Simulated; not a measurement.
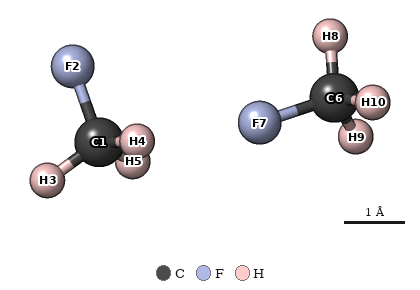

Figure 1. The starting structure (ball-and-stick view, seen at a tilt; atoms are numbered from 1 in the order of the input).

# Geometry relaxation of C2H6F2 (part 1 of 2)

System: C2H6F2, SMILES CF.CF.
Method: RKS PBE-D4/def2-SVP.

Figures and captions count atoms from 1; the log counts them from 0 in places.

### Log
```
Functional definition: PBE
  name "PBE"
  cite "Perdew, Burke & Ernzerhof, Phys. Rev. Lett. 77, 3865 (1996) doi:10.1103/PhysRevLett.77.3865"
  parent pbe
  parameter kappa = 0.804
  parameter beta = 0.06672455060314922
  exchange = pbe_x(kappa = kappa, mu = beta*pi^2/3)
  correlation = pbe_c(beta = beta)
960 factors; their error is unknown
mean field evaluation 1: about -7585.0735 eV, gradient 4.8e1 eV
mean field evaluation 2: about -7582.1778 eV, gradient 5.8e1 eV
mean field evaluation 4: about -7590.5677 eV, gradient 1.7e0 eV
mean field evaluation 8: about -7590.5220 eV, gradient 4.8e-2 eV
mean field -7590.52204798 eV, -278.9465402225 hartree, gradient 2.0e-5 eV, S^2 0.000000; 0 other end points of the search recorded, 0 dependent functions left out
the calculation of the forces begins
reference -7590.52207850 eV, -278.9465413442 hartree; 18, 18 occupied and 68, 68 virtual orbitals, 960 factors
relax step   1: F+E_penalty+E_count = -7590.59611610 eV  Δ(F+E_penalty+E_count) = +0.000e0 eV  max|allowed force component| = 8.045e-1 eV/Å  Δτ_max = 0.0000 Å  (24 SCF iters, accepted)
these checks for a lower state are left out or cut short: starts, cluster_reference, orbital_swaps, neighbouring_geometries, increment
960 factors; their error is unknown
mean field evaluation 16: about -7590.5665 eV, gradient 5.4e0 eV
mean field -7590.62600199 eV, -278.9503604620 hartree, gradient 2.1e-5 eV, S^2 0.000000; 0 other end points of the search recorded, 0 dependent functions left out
[... from here on the field's lines of each further geometry are left out, up to the last ...]
relax step   2: F+E_penalty+E_count = -7590.70289137 eV  Δ(F+E_penalty+E_count) = -1.068e-1 eV  max|allowed force component| = 1.943e-1 eV/Å  Δτ_max = 0.1994 Å  (26 SCF iters, accepted)
relax step   3: F+E_penalty+E_count = -7590.69661615 eV  Δ(F+E_penalty+E_count) = +6.275e-3 eV  max|allowed force component| = 3.901e-1 eV/Å  Δτ_max = 0.1887 Å  (32 SCF iters, rejected (line search))
relax step   4: F+E_penalty+E_count = -7590.71121391 eV  Δ(F+E_penalty+E_count) = -8.323e-3 eV  max|allowed force component| = 8.591e-2 eV/Å  Δτ_max = 0.0919 Å  (27 SCF iters, accepted)
relax step   5: F+E_penalty+E_count = -7590.71296966 eV  Δ(F+E_penalty+E_count) = -1.756e-3 eV  max|allowed force component| = 1.198e-1 eV/Å  Δτ_max = 0.0910 Å  (26 SCF iters, accepted)
relax step   6: F+E_penalty+E_count = -7590.71458612 eV  Δ(F+E_penalty+E_count) = -1.616e-3 eV  max|allowed force component| = 7.709e-2 eV/Å  Δτ_max = 0.0470 Å  (27 SCF iters, accepted)
relax step   7: F+E_penalty+E_count = -7590.71663124 eV  Δ(F+E_penalty+E_count) = -2.045e-3 eV  max|allowed force component| = 1.584e-1 eV/Å  Δτ_max = 0.1398 Å  (27 SCF iters, accepted)
relax step   8: F+E_penalty+E_count = -7590.71935922 eV  Δ(F+E_penalty+E_count) = -2.728e-3 eV  max|allowed force component| = 1.509e-1 eV/Å  Δτ_max = 0.0648 Å  (26 SCF iters, accepted)
relax step   9: F+E_penalty+E_count = -7590.72352843 eV  Δ(F+E_penalty+E_count) = -4.169e-3 eV  max|allowed force component| = 2.980e-1 eV/Å  Δτ_max = 0.1952 Å  (27 SCF iters, accepted)
relax step  10: F+E_penalty+E_count = -7590.73304025 eV  Δ(F+E_penalty+E_count) = -9.512e-3 eV  max|allowed force component| = 4.258e-1 eV/Å  Δτ_max = 0.1943 Å  (27 SCF iters, accepted)
relax step  11: F+E_penalty+E_count = -7590.76728685 eV  Δ(F+E_penalty+E_count) = -3.425e-2 eV  max|allowed force component| = 3.372e-1 eV/Å  Δτ_max = 0.1909 Å  (27 SCF iters, accepted)
relax step  12: F+E_penalty+E_count = -7590.79666401 eV  Δ(F+E_penalty+E_count) = -2.938e-2 eV  max|allowed force component| = 2.477e-1 eV/Å  Δτ_max = 0.1927 Å  (27 SCF iters, accepted)
relax step  13: F+E_penalty+E_count = -7590.81302027 eV  Δ(F+E_penalty+E_count) = -1.636e-2 eV  max|allowed force component| = 2.328e-1 eV/Å  Δτ_max = 0.1925 Å  (27 SCF iters, accepted)
relax step  14: F+E_penalty+E_count = -7590.81939141 eV  Δ(F+E_penalty+E_count) = -6.371e-3 eV  max|allowed force component| = 8.189e-2 eV/Å  Δτ_max = 0.0721 Å  (27 SCF iters, accepted)
relax step  15: F+E_penalty+E_count = -7590.82216443 eV  Δ(F+E_penalty+E_count) = -2.773e-3 eV  max|allowed force component| = 8.898e-2 eV/Å  Δτ_max = 0.0845 Å  (26 SCF iters, accepted)
relax step  16: F+E_penalty+E_count = -7590.82363807 eV  Δ(F+E_penalty+E_count) = -1.474e-3 eV  max|allowed force component| = 1.194e-1 eV/Å  Δτ_max = 0.0957 Å  (26 SCF iters, accepted)
relax step  17: F+E_penalty+E_count = -7590.82520462 eV  Δ(F+E_penalty+E_count) = -1.567e-3 eV  max|allowed force component| = 4.113e-2 eV/Å  Δτ_max = 0.0351 Å  (27 SCF iters, accepted)
relax step  18: F+E_penalty+E_count = -7590.82583557 eV  Δ(F+E_penalty+E_count) = -6.309e-4 eV  max|allowed force component| = 1.956e-2 eV/Å  Δτ_max = 0.0459 Å  (27 SCF iters, accepted)
relax step  19: F+E_penalty+E_count = -7590.82608714 eV  Δ(F+E_penalty+E_count) = -2.516e-4 eV  max|allowed force component| = 3.230e-2 eV/Å  Δτ_max = 0.0476 Å  (27 SCF iters, accepted)
the calculation of the forces begins
reference -7590.73498309 eV, -278.9543654435 hartree; 18, 18 occupied and 68, 68 virtual orbitals, 960 factors
relax step  20: F+E_penalty+E_count = -7590.82622384 eV  Δ(F+E_penalty+E_count) = -1.367e-4 eV  max|allowed force component| = 1.149e-2 eV/Å  Δτ_max = 0.0158 Å  (28 SCF iters, accepted)
960 factors; their error is unknown
mean field evaluation 160: about -7590.7350 eV, gradient 3.5e-3 eV
```

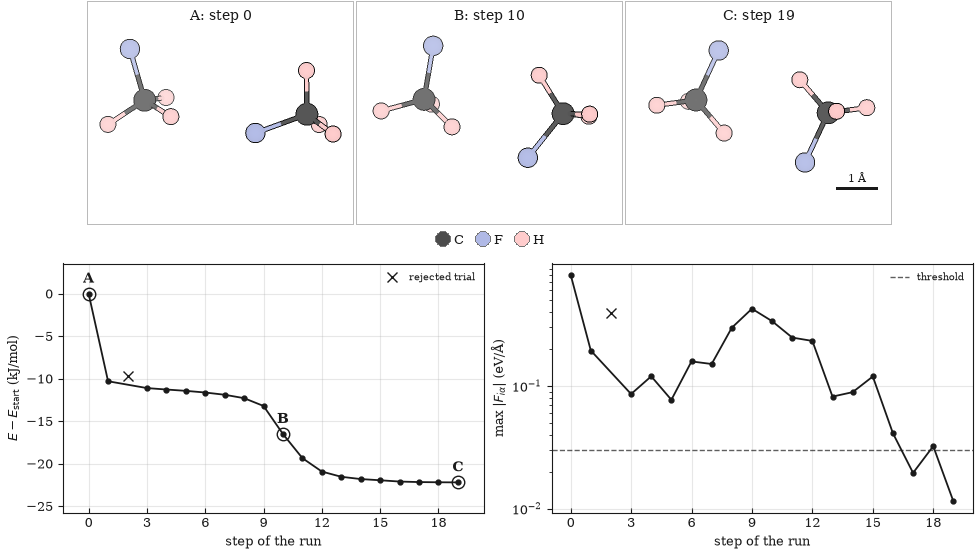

Figure 2. Frames of the relaxation (ball-and-stick view, seen at a tilt) above the curves, on which the letters mark them (the first geometry is step 0 here and step 1 in the log).

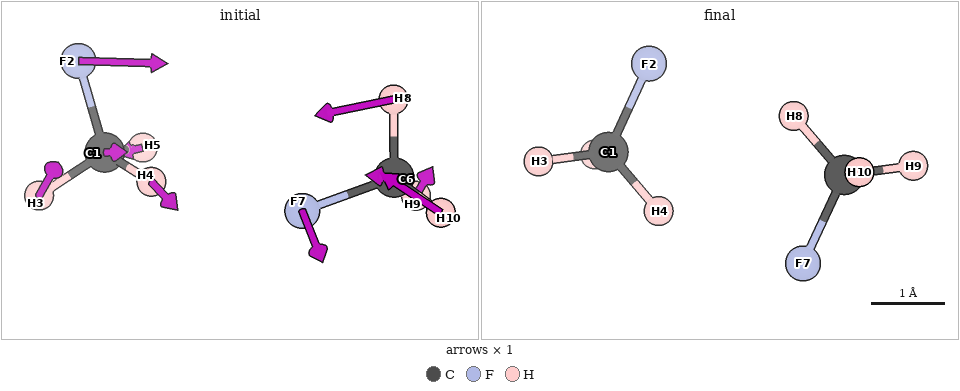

Figure 3. Before (left) and after (right) the relaxation, at one scale (ball-and-stick view, seen at a tilt). The pink arrows give the displacements, at true length. The energy falls by 22.2 kJ/mol in 19 geometry steps. The largest force component goes from 0.8 to 0.011 eV/Å. The line search rejected the trial step at point 2 (counted from 0) and went back. The largest moves after the best rigid fit, 1.26 Å, are those of F2 and H8. By element the largest moves are F 1.26 Å, H 1.26 Å, C 0.44 Å. Among the contacts that change: C1–H3 1.091 → 1.112 Å, C1–F2 1.368 → 1.389 Å. (Atoms are counted from 1 in the order of the input.)

```
mean field -7590.73495431 eV, -278.9543643858 hartree, gradient 1.2e-5 eV, S^2 0.000000; 1 other end points of the search recorded, 0 dependent functions left out
the calculation of the forces begins
reference -7590.73498309 eV, -278.9543654435 hartree; 18, 18 occupied and 68, 68 virtual orbitals, 960 factors
Total energy: -7590.82625262 eV, -278.9577195370 hartree
Atom 0 at     0.028537     0.077130    -1.803449 Å, force     0.003479     0.001455    -0.004750 eV/Å
Atom 1 at     1.197130     0.551178    -1.220892 Å, force    -0.006973    -0.002300    -0.008184 eV/Å
Atom 2 at    -0.436341     0.880441    -2.416066 Å, force     0.006758    -0.009883     0.007799 eV/Å
Atom 3 at    -0.677421    -0.240094    -1.008288 Å, force     0.001539     0.000089    -0.005886 eV/Å
Atom 4 at     0.263242    -0.788515    -2.460979 Å, force    -0.003617     0.011487     0.008540 eV/Å
Atom 5 at    -0.028398    -0.077727     1.803419 Å, force     0.001145    -0.001252     0.004602 eV/Å
Atom 6 at    -1.204547    -0.533454     1.221623 Å, force     0.006525     0.002853     0.005874 eV/Å
Atom 7 at     0.673067     0.251440     1.009052 Å, force    -0.004516    -0.001938     0.004523 eV/Å
Atom 8 at     0.437121    -0.895987     2.395400 Å, force    -0.006423     0.010931    -0.004893 eV/Å
Atom 9 at    -0.252390     0.775788     2.480181 Å, force     0.002084    -0.011441    -0.007625 eV/Å
Dipole moment:     0.001732    -0.004250    -0.000197 e Å
```

### Trajectory as extended XYZ (Å, eV, eV/Å), 20 frames, from step=1 to step=20
```
10
Properties=species:S:1:pos:R:3:forces:R:3 step=1 energy=-7590.59612
C     0.0168    0.0498   -2.1734    0.4066   0.5298  -0.0770
F     0.9497    1.0229   -2.4052    0.6095   0.6493  -0.1558
H    -0.6962    0.0624   -2.9986   -0.6229  -0.2352  -0.4419
H    -0.4788    0.2730   -1.2286   -0.4288  -0.1479   0.6342
H     0.5386   -0.9069   -2.1278    0.0564  -0.8045   0.0893
C    -0.0252   -0.1233    2.2405   -0.2693   0.1774  -0.4337
F    -0.8031    0.3224    1.2104   -0.6414   0.3545  -0.7820
H     0.8985    0.4555    2.2395    0.7174   0.2222   0.2489
H     0.1774   -1.1811    2.0747    0.3153  -0.7339   0.1565
H    -0.5777    0.0255    3.1685   -0.1428  -0.0116   0.7614
10
Properties=species:S:1:pos:R:3:forces:R:3 step=2 energy=-7590.70289
C     0.0457    0.0510   -2.0948    0.0485   0.1315   0.0180
F     0.9759    1.0358   -2.3582    0.0692   0.0901  -0.0225
H    -0.7697    0.0974   -2.8515   -0.0245  -0.0631   0.0492
H    -0.3759    0.1962   -1.0761   -0.0073  -0.0646  -0.0567
H     0.5394   -0.9431   -2.1519   -0.0612  -0.0991  -0.0002
C    -0.0498   -0.1045    2.1449   -0.1158   0.0461  -0.0970
F    -0.8727    0.3367    1.1284   -0.1423   0.0585  -0.0849
H     0.8872    0.4810    2.1463    0.1943   0.0819   0.0340
H     0.1847   -1.1747    1.9966    0.0777  -0.1890   0.0091
H    -0.5648    0.0242    3.1161   -0.0386   0.0078   0.1510
10
Properties=species:S:1:pos:R:3:forces:R:3 step=3 energy=-7590.69662 accepted=F
C     0.0909    0.0469   -2.0788   -0.1172  -0.1262   0.0287
F     1.0255    1.0180   -2.3955   -0.1565  -0.1283   0.0456
H    -0.8197    0.1525   -2.7354    0.3530  -0.0173   0.2784
H    -0.2168    0.1388   -1.0016    0.0475  -0.0032  -0.3901
H     0.5322   -0.9730   -2.2486   -0.1462   0.2857   0.0539
C    -0.0873   -0.0910    2.1217   -0.1746   0.1185   0.0761
F    -1.0469    0.3307    1.2008    0.3552  -0.1669   0.2763
H     0.8352    0.5318    2.0345   -0.1764  -0.0493  -0.0214
H     0.1827   -1.1566    1.9416   -0.0654   0.0729  -0.0506
H    -0.4959    0.0021    3.1614    0.0806   0.0141  -0.2969
10
Properties=species:S:1:pos:R:3:forces:R:3 step=4 energy=-7590.71121
C     0.0654    0.0534   -2.0907    0.0070   0.0162  -0.0076
F     1.0078    1.0246   -2.3690   -0.0261  -0.0288   0.0039
H    -0.7788    0.1210   -2.8155    0.0389  -0.0043   0.0389
H    -0.3293    0.1860   -1.0593    0.0204  -0.0153  -0.0337
H     0.5260   -0.9580   -2.1789   -0.0306   0.0325   0.0066
C    -0.0642   -0.1008    2.1372   -0.0813   0.0572  -0.0364
F    -0.9563    0.3209    1.1631    0.0611  -0.0414   0.0859
H     0.8655    0.5077    2.0910   -0.0230  -0.0106  -0.0009
H     0.1925   -1.1706    1.9802    0.0054  -0.0075  -0.0079
H    -0.5287    0.0160    3.1419    0.0283   0.0019  -0.0489
10
Properties=species:S:1:pos:R:3:forces:R:3 step=5 energy=-7590.71297
C     0.0785    0.0571   -2.0661    0.0088  -0.0129  -0.0045
F     1.0419    1.0009   -2.3671   -0.0446  -0.0444   0.0091
H    -0.7852    0.1527   -2.7650    0.0545   0.0090   0.0481
H    -0.2827    0.1940   -1.0226    0.0011  -0.0055  -0.0527
H     0.5035   -0.9686   -2.1728   -0.0227   0.0563   0.0085
C    -0.0757   -0.1007    2.1113   -0.0486   0.0547  -0.0238
F    -1.0280    0.2761    1.1747    0.1198  -0.0536   0.1088
H     0.8332    0.5355    2.0106   -0.0783  -0.0403  -0.0057
H     0.2077   -1.1660    1.9603   -0.0121   0.0313  -0.0120
H    -0.4933    0.0192    3.1368    0.0220   0.0053  -0.0758
10
Properties=species:S:1:pos:R:3:forces:R:3 step=6 energy=-7590.71459
C     0.0788    0.0603   -2.0547    0.0122   0.0030  -0.0109
F     1.0639    0.9852   -2.3422   -0.0311  -0.0330   0.0105
H    -0.7753    0.1777   -2.7603    0.0290   0.0052   0.0215
H    -0.2908    0.1996   -1.0156   -0.0016  -0.0035  -0.0189
H     0.4830   -0.9728   -2.1618   -0.0111   0.0299   0.0045
C    -0.0756   -0.1021    2.0996   -0.0297   0.0347  -0.0322
F    -1.0497    0.2347    1.1724    0.0771  -0.0313   0.0702
H     0.8177    0.5490    1.9684   -0.0502  -0.0315  -0.0031
H     0.2255   -1.1646    1.9661   -0.0046   0.0235  -0.0030
H    -0.4776    0.0334    3.1280    0.0101   0.0030  -0.0386
10
Properties=species:S:1:pos:R:3:forces:R:3 step=7 energy=-7590.71663
C     0.0752    0.0654   -2.0219    0.0252   0.0769  -0.0661
F     1.1234    0.9483   -2.2244   -0.1314  -0.1182   0.0416
H    -0.7362    0.2571   -2.7638    0.0853  -0.0121   0.0586
H    -0.3400    0.1823   -0.9978    0.0140   0.0210  -0.0120
H     0.4288   -0.9835   -2.1477    0.0053   0.0328  -0.0177
C    -0.0718   -0.1019    2.0631    0.0044   0.0489  -0.1019
F    -1.1090    0.1213    1.1656    0.1517  -0.0341   0.1584
H     0.7811    0.5823    1.8376   -0.1263  -0.1117   0.0131
H     0.2735   -1.1586    1.9880   -0.0139   0.0869  -0.0095
H    -0.4250    0.0876    3.1013   -0.0144   0.0096  -0.0643
```

Timing: the run behind this (10 atoms in its input) took 13 s on 4 threads of Arm Neoverse V1. Command: `dft run in.yaml --threads 4 --pin off --events-out ev --progress --plain --max-ram 9574MiB`. The host was shared with other jobs. The program was a development build.
